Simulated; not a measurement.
**Run report: BH3O2, geometry relaxation**

System: BH3O2.
Method: RKS PBE0-D4/def2-TZVP.

Figures and captions count atoms from 1; the log counts them from 0 in places.

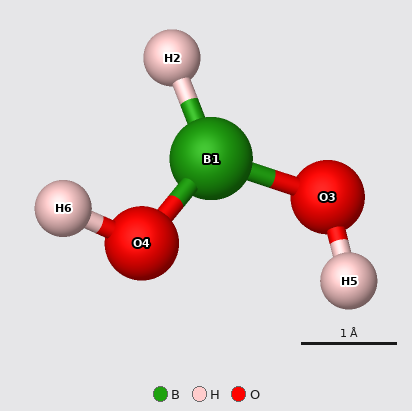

*The input geometry (ball-and-stick view, seen at a tilt; atoms are numbered from 1 in the order of the input).*

## Input
```yaml
crystal:
  periodic: [false, false, false]
  atoms:
    - {symbol: B, position_ang: [-0.400241, 0.705738, -1.042848]}
    - {symbol: H, position_ang: [0.566126, 1.401288, -0.962085]}
    - {symbol: O, position_ang: [-0.211180, -0.634124, -1.279615]}
    - {symbol: O, position_ang: [-1.674641, 1.178644, -1.065661]}
    - {symbol: H, position_ang: [-1.050718, -1.097569, -1.367640]}
    - {symbol: H, position_ang: [-1.725416, 2.114078, -0.863092]}
basis:
  gaussian: {orbitals: def2-TZVP}
hamiltonian: {xc: pbe0, dispersion: d4}
relax: {f_tol: 0.005, max_steps: 200}
```

Machine: 8 threads of AMD EPYC, 54 GiB of memory available, shared host.

Launched with:
```bash
dft run in.yaml --threads 8 --pin off --events-out ev --progress --plain --max-ram 19148MiB
```

## The program's output
```
Functional definition: PBE0
  name "PBE0"
  cite "Adamo & Barone, J. Chem. Phys. 110, 6158 (1999) doi:10.1063/1.478522"
  cite "Perdew, Burke & Ernzerhof, Phys. Rev. Lett. 77, 3865 (1996) doi:10.1103/PhysRevLett.77.3865"
  parent pbe
  parameter a = 0.25
  parameter kappa = 0.804
  parameter beta = 0.06672455060314922
  exchange = (1 - a)*pbe_x(kappa = kappa, mu = beta*pi^2/3) + a*exact_x
  correlation = pbe_c(beta = beta)
603 factors; their error is unknown
mean field evaluation 1: about -4812.2495 eV, gradient 6.4e1 eV
mean field evaluation 2: about -4804.7657 eV, gradient 9.2e1 eV
mean field evaluation 4: about -4818.6158 eV, gradient 1.9e0 eV
mean field evaluation 8: about -4818.6247 eV, gradient 2.0e-2 eV
mean field evaluation 16: about -4818.6321 eV, gradient 3.0e-5 eV
mean field -4818.63208622 eV, -177.0814629824 hartree, gradient 3.0e-5 eV, S^2 0.000000; 0 other end points of the search recorded, 0 dependent functions left out
the calculation of the forces begins
reference -4818.63211152 eV, -177.0814639121 hartree; 12, 12 occupied and 99, 99 virtual orbitals, 603 factors
relax step   1: F+E_penalty+E_count = -4818.67686899 eV  Δ(F+E_penalty+E_count) = +0.000e0 eV  max|allowed force component| = 9.590e-1 eV/Å  Δτ_max = 0.0000 Å  (25 SCF iters, accepted)
these checks for a lower state are left out or cut short: starts, cluster_reference, orbital_swaps, neighbouring_geometries, increment
603 factors; their error is unknown
mean field -4818.59285802 eV, -177.0800213725 hartree, gradient 1.1e-5 eV, S^2 0.000000; 0 other end points of the search recorded, 0 dependent functions left out
the calculation of the forces begins
reference -4818.59288335 eV, -177.0800223034 hartree; 12, 12 occupied and 99, 99 virtual orbitals, 603 factors
relax step   2: F+E_penalty+E_count = -4818.63767187 eV  Δ(F+E_penalty+E_count) = +3.920e-2 eV  max|allowed force component| = 1.210e0 eV/Å  Δτ_max = 0.1122 Å  (29 SCF iters, rejected (line search))
these checks for a lower state are left out or cut short: starts, cluster_reference, orbital_swaps, neighbouring_geometries, increment
603 factors; their error is unknown
mean field -4818.64915520 eV, -177.0820902559 hartree, gradient 2.0e-5 eV, S^2 0.000000; 0 other end points of the search recorded, 0 dependent functions left out
the calculation of the forces begins
reference -4818.64918027 eV, -177.0820911773 hartree; 12, 12 occupied and 99, 99 virtual orbitals, 603 factors
relax step   3: F+E_penalty+E_count = -4818.69394420 eV  Δ(F+E_penalty+E_count) = -1.708e-2 eV  max|allowed force component| = 5.417e-1 eV/Å  Δτ_max = 0.0561 Å  (29 SCF iters, accepted)
these checks for a lower state are left out or cut short: starts, cluster_reference, orbital_swaps, neighbouring_geometries, increment
603 factors; their error is unknown
mean field evaluation 32: about -4818.6456 eV, gradient 9.5e-3 eV
mean field -4818.65339153 eV, -177.0822459380 hartree, gradient 1.5e-5 eV, S^2 0.000000; 0 other end points of the search recorded, 0 dependent functions left out
the calculation of the forces begins
reference -4818.65341673 eV, -177.0822468643 hartree; 12, 12 occupied and 99, 99 virtual orbitals, 603 factors
relax step   4: F+E_penalty+E_count = -4818.69812622 eV  Δ(F+E_penalty+E_count) = -4.182e-3 eV  max|allowed force component| = 3.706e-1 eV/Å  Δτ_max = 0.0350 Å  (30 SCF iters, accepted)
these checks for a lower state are left out or cut short: starts, cluster_reference, orbital_swaps, neighbouring_geometries, increment
603 factors; their error is unknown
mean field -4818.66059086 eV, -177.0825105088 hartree, gradient 1.7e-5 eV, S^2 0.000000; 0 other end points of the search recorded, 0 dependent functions left out
the calculation of the forces begins
reference -4818.66061606 eV, -177.0825114347 hartree; 12, 12 occupied and 99, 99 virtual orbitals, 603 factors
relax step   5: F+E_penalty+E_count = -4818.70536992 eV  Δ(F+E_penalty+E_count) = -7.244e-3 eV  max|allowed force component| = 5.822e-2 eV/Å  Δτ_max = 0.0339 Å  (28 SCF iters, accepted)
these checks for a lower state are left out or cut short: starts, cluster_reference, orbital_swaps, neighbouring_geometries, increment
603 factors; their error is unknown
mean field -4818.66086917 eV, -177.0825207362 hartree, gradient 1.7e-5 eV, S^2 0.000000; 0 other end points of the search recorded, 0 dependent functions left out
the calculation of the forces begins
reference -4818.66089436 eV, -177.0825216621 hartree; 12, 12 occupied and 99, 99 virtual orbitals, 603 factors
relax step   6: F+E_penalty+E_count = -4818.70565240 eV  Δ(F+E_penalty+E_count) = -2.825e-4 eV  max|allowed force component| = 1.224e-2 eV/Å  Δτ_max = 0.0085 Å  (30 SCF iters, accepted)
these checks for a lower state are left out or cut short: starts, cluster_reference, orbital_swaps, neighbouring_geometries, increment
603 factors; their error is unknown
mean field -4818.66087325 eV, -177.0825208862 hartree, gradient 1.7e-5 eV, S^2 0.000000; 0 other end points of the search recorded, 0 dependent functions left out
the calculation of the forces begins
reference -4818.66089845 eV, -177.0825218122 hartree; 12, 12 occupied and 99, 99 virtual orbitals, 603 factors
relax step   7: F+E_penalty+E_count = -4818.70565782 eV  Δ(F+E_penalty+E_count) = -5.415e-6 eV  max|allowed force component| = 1.231e-3 eV/Å  Δτ_max = 0.0004 Å  (30 SCF iters, accepted)
603 factors; their error is unknown
mean field evaluation 64: about -4818.6609 eV, gradient 1.7e-5 eV
```

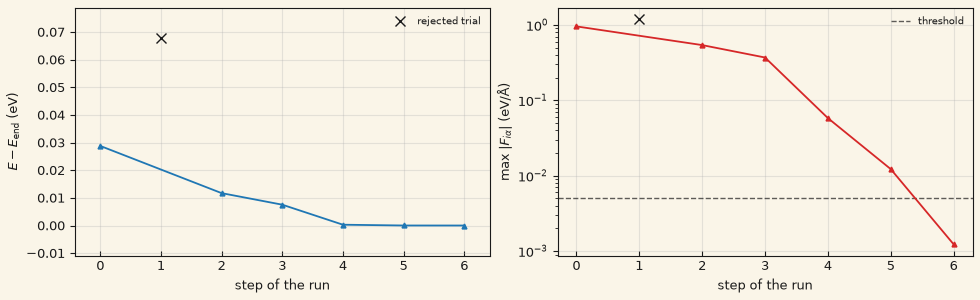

*Progress of the relaxation, step by step (the first geometry is step 0 here and step 1 in the log).*

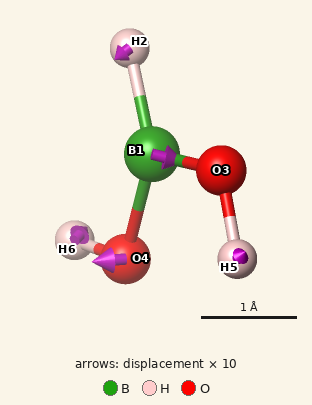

*The starting structure with the displacements as pink arrows, magnified 10 times (ball-and-stick view, seen at a tilt). The two geometries are laid on each other by the best rigid fit.*

The largest move after the best rigid fit is that of O4, 0.037 Å. By element the largest moves are O 0.037 Å, B 0.035 Å, H 0.027 Å. Among the contacts that change: B1–O3 1.374 → 1.353 Å, B1–H2 1.193 → 1.198 Å, B1–O4 1.360 → 1.364 Å. The energy falls by 0.029 eV in 6 geometry steps. Largest force component: 0.96 eV/Å at the start, 0.0012 eV/Å at the end. The line search rejected the trial step at point 1 (counted from 0) and went back. (Atoms are counted from 1 in the order of the input.)

```
mean field -4818.66087325 eV, -177.0825208862 hartree, gradient 1.7e-5 eV, S^2 0.000000; 1 other end points of the search recorded, 0 dependent functions left out
the calculation of the forces begins
reference -4818.66089845 eV, -177.0825218122 hartree; 12, 12 occupied and 99, 99 virtual orbitals, 603 factors
Total energy: -4818.70568302 eV, -177.0841676148 hartree
Atom 0 at    -0.406243     0.695219    -1.076113 Å, force    -0.000388    -0.000030     0.000024 eV/Å
Atom 1 at     0.553744     1.399668    -0.945062 Å, force     0.000383    -0.000161    -0.000044 eV/Å
Atom 2 at    -0.210658    -0.628722    -1.277625 Å, force    -0.000233     0.000869     0.000159 eV/Å
Atom 3 at    -1.678776     1.182752    -1.028781 Å, force     0.000240    -0.001231    -0.000150 eV/Å
Atom 4 at    -1.039125    -1.110039    -1.370984 Å, force    -0.000020    -0.000149    -0.000069 eV/Å
Atom 5 at    -1.715012     2.129177    -0.882376 Å, force     0.000018     0.000702     0.000080 eV/Å
Dipole moment:    -0.235113     0.224020     0.029598 e Å
```

## Trajectory as extended XYZ (Å, eV, eV/Å), 7 frames, from step=1 to step=7
```
6
Properties=species:S:1:pos:R:3:forces:R:3 step=1 energy=-4818.67687
B    -0.4002    0.7057   -1.0428    0.0622  -0.9590  -0.7898
H     0.5661    1.4013   -0.9621    0.0227   0.0669   0.2449
O    -0.2112   -0.6341   -1.2796   -0.0178   0.6687   0.3108
O    -1.6746    1.1786   -1.0657   -0.0298   0.1673   0.3059
H    -1.0507   -1.0976   -1.3676    0.0192   0.0116  -0.0156
H    -1.7254    2.1141   -0.8631   -0.0565   0.0445  -0.0563
6
Properties=species:S:1:pos:R:3:forces:R:3 step=2 energy=-4818.63767 accepted=F
B    -0.3997    0.7136   -1.1548   -0.0975  -0.6757   1.2101
H     0.5634    1.3981   -0.9097   -0.1514  -0.0070  -0.4684
O    -0.2097   -0.6364   -1.2710   -0.0258   0.6113  -0.3456
O    -1.6833    1.1746   -1.0235    0.3056   0.1577  -0.3726
H    -1.0476   -1.1040   -1.3506    0.0056  -0.0152   0.0032
H    -1.7192    2.1221   -0.8713   -0.0365  -0.0711  -0.0267
6
Properties=species:S:1:pos:R:3:forces:R:3 step=3 energy=-4818.69394
B    -0.4195    0.6835   -1.0873    0.2049   0.5417   0.2256
H     0.5168    1.4072   -0.9362    0.2170   0.0095  -0.0606
O    -0.2059   -0.6258   -1.2856   -0.0904  -0.4811  -0.0850
O    -1.6784    1.1873   -1.0215   -0.3193  -0.0620  -0.0756
H    -1.0293   -1.1195   -1.3647    0.0375  -0.0302  -0.0254
H    -1.6798    2.1354   -0.8856   -0.0498   0.0222   0.0210
6
Properties=species:S:1:pos:R:3:forces:R:3 step=4 energy=-4818.69813
B    -0.4133    0.6897   -1.0827   -0.0161   0.3706   0.1585
H     0.5395    1.4028   -0.9438    0.0859  -0.0720  -0.0411
O    -0.2164   -0.6299   -1.2739    0.0740  -0.2306  -0.0775
O    -1.6740    1.2017   -1.0242   -0.2078  -0.0174  -0.0399
H    -1.0214   -1.1471   -1.3779   -0.0320   0.1201   0.0272
H    -1.7104    2.1508   -0.8785    0.0960  -0.1707  -0.0272
6
Properties=species:S:1:pos:R:3:forces:R:3 step=5 energy=-4818.70537
B    -0.4091    0.6950   -1.0767    0.0256   0.0242  -0.0093
H     0.5491    1.4002   -0.9443    0.0289   0.0034   0.0040
O    -0.2116   -0.6274   -1.2793    0.0054  -0.0582   0.0018
O    -1.6788    1.1863   -1.0318   -0.0556  -0.0269   0.0068
H    -1.0355   -1.1174   -1.3694    0.0030   0.0284  -0.0029
H    -1.7102    2.1314   -0.8794   -0.0072   0.0291  -0.0004
6
Properties=species:S:1:pos:R:3:forces:R:3 step=6 energy=-4818.70565
B    -0.4063    0.6950   -1.0762    0.0046   0.0016   0.0002
H     0.5535    1.3997   -0.9451    0.0034  -0.0009   0.0000
O    -0.2104   -0.6291   -1.2777   -0.0031   0.0107   0.0017
O    -1.6785    1.1830   -1.0288   -0.0049  -0.0122  -0.0018
H    -1.0391   -1.1099   -1.3709   -0.0026  -0.0045  -0.0009
H    -1.7151    2.1293   -0.8823    0.0026   0.0054   0.0007
6
Properties=species:S:1:pos:R:3:forces:R:3 step=7 energy=-4818.70566
B    -0.4062    0.6952   -1.0761   -0.0004   0.0000   0.0000
H     0.5537    1.3997   -0.9451    0.0004  -0.0002   0.0000
O    -0.2107   -0.6287   -1.2776   -0.0002   0.0009   0.0002
O    -1.6788    1.1828   -1.0288    0.0002  -0.0012  -0.0001
H    -1.0391   -1.1100   -1.3710    0.0000  -0.0001  -0.0001
H    -1.7150    2.1292   -0.8824    0.0000   0.0007   0.0001
```

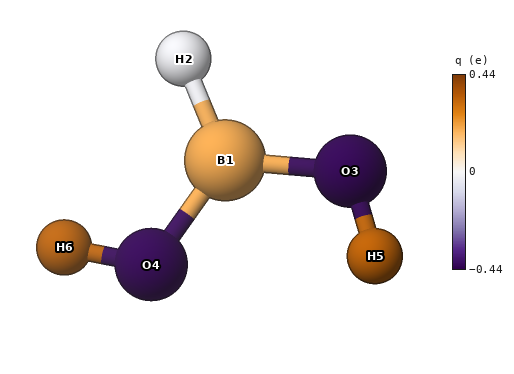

*Mulliken charges, as the colour of each atom (ball-and-stick view, seen at a tilt; atoms are numbered from 1 in the order of the input; Mulliken charges depend strongly on the basis).*

By element: B +0.20, H −0.02 to +0.34 and O −0.42 e.

## Key numbers

| quantity | value |
| --- | --- |
| outcome | converged |
| total energy | −4818.7057 eV |
| mean-field energy | −4818.6609 eV |
| dispersion energy | −0.0448 eV |
| SCF solution under orbital rotations | stable |
| largest force (length of the vector) at the end | 0.001 eV/Å |
| dipole moment | 1.57 D |
| wall time | 3.7 s (CPU time 20 s) |
| peak memory | 0.5 GiB |
